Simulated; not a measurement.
# NaTiO2: checking a spin model with pencil and paper

Given the computed couplings of NaTiO2, work out by hand what they imply, and check the program's own numbers.

Calculated with an electronic-structure code; r²SCAN with U = 1.2 eV on Ti d; plane-wave spin-polarised DFT, collinear, default PAW files, exchange couplings from one run's states.

In doubt: couplings from runs with rigid moments are approximate, which bears on exchange couplings and what follows from them.

## (1) Set-up

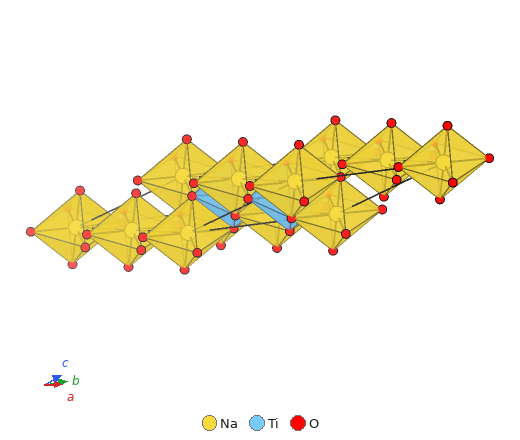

The starting structure, seen slightly off an axis (sodium yellow, titanium blue, oxygen red). Some periodic images of atoms are drawn too.

This is not the lowest state: the start «ferro +» had converged 10 meV an atom lower before its run was cut in a later stage, so the results are those of an excited state.

## (2) The couplings

input.yaml

```yaml
crystal:
  lattice:
    - [3.0131829, 1.7396619584, 10.7980909796]
    - [0.0, 1.7396619584, 10.7980909796]
    - [1.50659145, -0.8698309793, 10.7980909796]
  atoms:
    - { symbol: Na, position: [0.0, 0.0, 0.0] }
    - { symbol: Na, position: [0.5, 0.0, 0.0] }
    - { symbol: Ti, position: [0.75, 0.5, 0.5], spin: 0.7 }
    - { symbol: Ti, position: [0.25, 0.5, 0.5], spin: -0.7 }
    - { symbol: O, position: [0.618098195, 0.76380361, 0.76380361] }
    - { symbol: O, position: [0.118098195, 0.76380361, 0.76380361] }
    - { symbol: O, position: [0.881901805, 0.23619639, 0.23619639] }
    - { symbol: O, position: [0.381901805, 0.23619639, 0.23619639] }
magnetization:
  spin_polarized: true
kpoints:
  mp_grid: { grid: [6, 12, 12] }
  band_path:
    path:
      - [0.0, 0.0, 0.0]
      - [0.5, 0.5, 0.5]
      - [1.1580147064, 0.8290073532, 0.5]
      - [0.8419852935, 0.5, 0.1709926468]
      - [0.5, 0.5, 0.0]
      - [0.0, 0.0, 0.0]
      - [0.6709926468, 0.3354963234, 0.0]
    npoints: 11
hamiltonian:
  xc: r2scan
  hubbard:
    sites: [{ species: Ti, l: d, u_eff: 1.2, starting_ns: occupation_matrices }]
scf:
  occupations: { method: fermi_dirac, width: 0.1 }
  lower_state_search: "off"
output:
  write_bands: true
  eigenstates:
    nscf_kmesh: { grid: [7, 14, 14] }
    top_band: c49
    exchange_couplings: { magnetic: [{ species: Ti }] }
checkpoint:
  read: ground.run
```

Run with:

```sh
$ dft run input.yaml --threads 2 --pin off --max-ram 5120MiB --backend cpu --events-out ev --progress --plain --runs-dir out
```

Numbers of over 12 decimals in the logs are rounded to 6 here.

The program printed:

```text
Warning: checkpoint.read: basis.fft_grid_basis: the saved state records [[1, -1, 0], [0, 1, 0], [0, -1, 1]]; without it this run's FFT boxes would lie on [[1, 0, -1], [0, 1, -1], [0, 0, 1]]; this run lays them on the saved basis, on which the saved density and orbitals are stored
[...]
k-point 1 ↑: bands = [... 29 lower, 7.4218, 7.5856, 7.6571, 11.1626, 11.2798, 12.6414, 13.3094, 13.4788, ... 5 higher]
  k-point 2 ↑: bands = [... 29 lower, 7.3279, 7.4342, 7.4905, 11.1442, 11.5948, 12.7034, 13.1029, 13.6970, ... 5 higher]
  k-point 97 ↓: bands = [... 29 lower, 7.7216, 7.7270, 7.7270, 11.1472, 11.1472, 12.6338, 13.3688, 13.3688, ... 5 higher]
Occupation matrices written to <dir>
[key lines of the parts left out:]
SCF converged after 15 iterations
Magnetization: 0.0000 μB (33.0000 up, 33.0000 down)
Free energy (F): -10269.598526 eV
Fermi energy:    11.627809 eV
```

It took 6.3 min on 2 threads of Arm Neoverse V2, shared host; peak memory 2.6 GiB.

No rotation is typed; constrained moments failed or did not fit here, and the run fell back to rigid ones.

This run about the antiferromagnetic state, at rigid moments, gave the couplings below. The convention is E = −Σ J_ij e_i·e_j over ordered pairs of unit vectors, so every pair counts twice and J > 0 favours parallel moments. The Ti atoms that carry the moments see the same couplings, so one of them stands for all; s is +1 for neighbours whose moment is parallel in this state and −1 for opposed ones.

```csv
distance (Å),neighbours z,s,J (meV)
3.01,6,+1,11.7
5.22,6,+1,-0.192
5.67,6,-1,-0.0327
6.03,6,+1,0.193
6.42,6,-1,-0.00116
7.09,12,-1,-0.0195
7.97,12,+1,-0.0788
8.28,12,-1,-0.00099
8.81,6,-1,0.00149
9.04,6,+1,-0.355
```

Shells beyond 9.04 Å are left out: from this cut on the running sum stays, over the next shells, within 2.5 % of the sum out to 11.7 Å, so closeness to the program's value is partly built in; the exercise shows the formula.

## (3) Mean-field temperature

Replace the neighbours of one spin by their thermal mean, ⟨e_j⟩ = s_j m ẑ. Since each pair enters the energy twice, the spin feels E = −h e_z with h = 2 J₀ m and J₀ = Σ z s J. A classical unit vector in this field has m = L(h/k_BT), and the Langevin function starts as L(x) ≈ x/3. A solution with m ≠ 0 first appears where 2 J₀/(3 k_BT) = 1.

| distance (Å) | z × s × J | term (meV) | running J₀ (meV) | 2 J₀/3k_B (K) |
| --- | --- | --- | --- | --- |
| 3.01 | 6 × (+1) × (11.7) | 70.2 | 70.2 | 543 |
| 5.22 | 6 × (+1) × (-0.192) | -1.15 | 69.0 | 534 |
| 5.67 | 6 × (-1) × (-0.0327) | 0.196 | 69.2 | 536 |
| 6.03 | 6 × (+1) × (0.193) | 1.16 | 70.4 | 545 |
| 6.42 | 6 × (-1) × (-0.00116) | 0.00696 | 70.4 | 545 |
| 7.09 | 12 × (-1) × (-0.0195) | 0.234 | 70.6 | 547 |
| 7.97 | 12 × (+1) × (-0.0788) | -0.946 | 69.7 | 539 |
| 8.28 | 12 × (-1) × (-0.00099) | 0.0119 | 69.7 | 539 |
| 8.81 | 6 × (-1) × (0.00149) | -0.00894 | 69.7 | 539 |
| 9.04 | 6 × (+1) × (-0.355) | -2.13 | 67.6 | 523 |

With k_B = 0.08617 meV/K: T = 2 × 67.57 / (3 × 0.08617) = 523 K. The program, summing all shells, gives 523 K.

## (4) A check against total energies

The energy of a collinear order is −Σ z s J a spin, with the signs s of that order. Summed by program over every pair out to 11.7 Å, against the free energies of self-consistent runs at a smearing of 0.1 eV (meV a magnetic atom, above «antiferro q=(1/2,1/2,1/2) +−»; q in fractions of the reciprocal vectors of the smallest cell):

| typed order | from the couplings | self-consistent | largest moment (μB) |
| --- | --- | --- | --- |
| antiferro q=(0,0,1/2) +− | 88.7 | 88.6 | 0.54 |
| antiferro q=(0,1/2,1/2) +− | 88.4 | 88.6 | 0.54 |

## (5) What came out

- J₀ from the table: 67.6 meV
- mean-field temperature by hand: 523 K
- mean-field temperature of the program: 523 K

The table gives J₀ = 67.6 meV and a mean-field temperature of 523 K, 0.078 % from the program's value. Summed by distance, the neighbours at 3.01 Å support the order most, with 70.2 meV. The negative terms, 4 of 10, work against the order and lower J₀ by 4.24 meV together. The couplings miss the energies of the other orders by up to 1 %; leaving out the last 1 Å of pairs moves the sums by up to 0.0134 meV. Mean field leaves out fluctuations and overshoots; the program gave no Tyablikov temperature for this state.

**Limits.** Couplings at another state differ pair by pair by 40 % of their summed size (both at rigid moments), so a Heisenberg model is only rough here. In sibling runs with other settings (doping; 2 of 2 at rigid moments) the mean-field temperature, where this order stays the lowest by its couplings, runs from 501 to 525 K. This exercise is set only for crystals whose listed pairs give the program's mean-field value within 4 %, so that agreement is no test of the method. Temperatures are for classical spins of fixed length. Couplings at rigid moments can miss size and sign. This is not the lowest state: the start «ferro +» had converged 10 meV an atom lower before its run was cut in a later stage, so the results are those of an excited state. The cell is a computed entry of a database, at its computed volume; whether it is the phase that this substance takes at low temperature was not checked, so the results belong to this structure alone. Left out of this account: 2 Monte Carlo runs that failed a check (kept pairs that miss the full mean field or do not join the spins in all directions, a cold end out of equilibrium, or a doubtful anisotropy). The program's own search for lower states was off in the run that this rests on. This state has no gap, for one spin at least. Whether the real crystal is a metal was not checked: correlation or a distortion that this level or cell lacks can open a gap in such compounds, and a U can create order in a metal.

[Logs and program files are shortened in this print: banners, set-up blocks, solver, clock and traceback lines can be left out without a mark of their own.]

[Logs are printed without paths, hosts, clocks, repeated set-up lines and the standing remarks that a program may print on its own settings, such as how far it seeks lower states.]

[Hosts, paths, dates, database ids (printed as entryN), source tags and the programs' standing remarks are cut or masked in the printed files.]

[Where a cell is said to come from a database of computed structures, the database is the Materials Project.]
